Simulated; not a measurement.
# GaS splits light in two

GaS (space group P6₃/mmc, No. 194), with a = 3.585 Å and c = 15.500 Å. The program computed the response with LDA, for independent particles, on a mesh of 9 × 9 × 2 k-points.

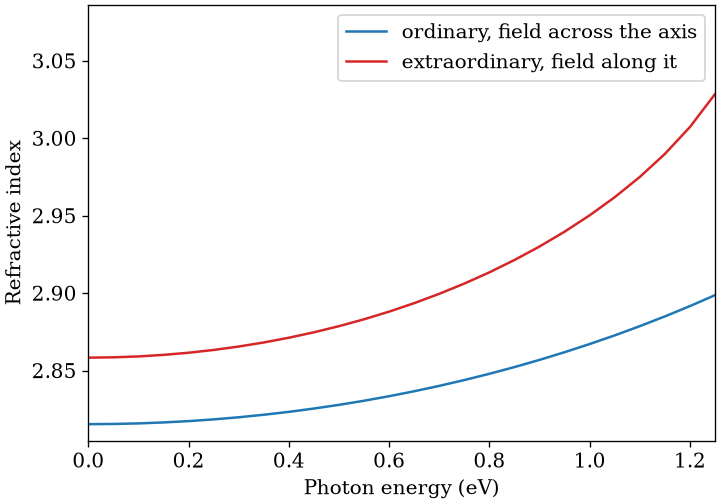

```
photon energy (eV)  ordinary  extraordinary  difference
                 0     2.815          2.858       0.043
                 1     2.867          2.950       0.083
```

In this calculation the crystal is optically positive below the gap: light polarised along the optic axis sees the higher index, and the difference far below the gap is 0.043. At 1.2 eV, just below the smallest vertical gap on the mesh of 1.40 eV, it is 0.116. The run leaves out local fields, which act differently on the two directions, so the difference may come out otherwise with them.

Weak waves in the curves can still stem from the k-mesh. Excitons, which would raise the index near the gap, are left out. LDA as a rule gives too small a gap, and with it too large a refractive index.

Cost of the run (SCF and optical response, LDA, GaS, 8 atoms, k-mesh 7×7×2, cutoff 420 eV, dense mesh 9×9×2): 2.6 min of wall time on 4 threads of Arm Neoverse V1, shared host.
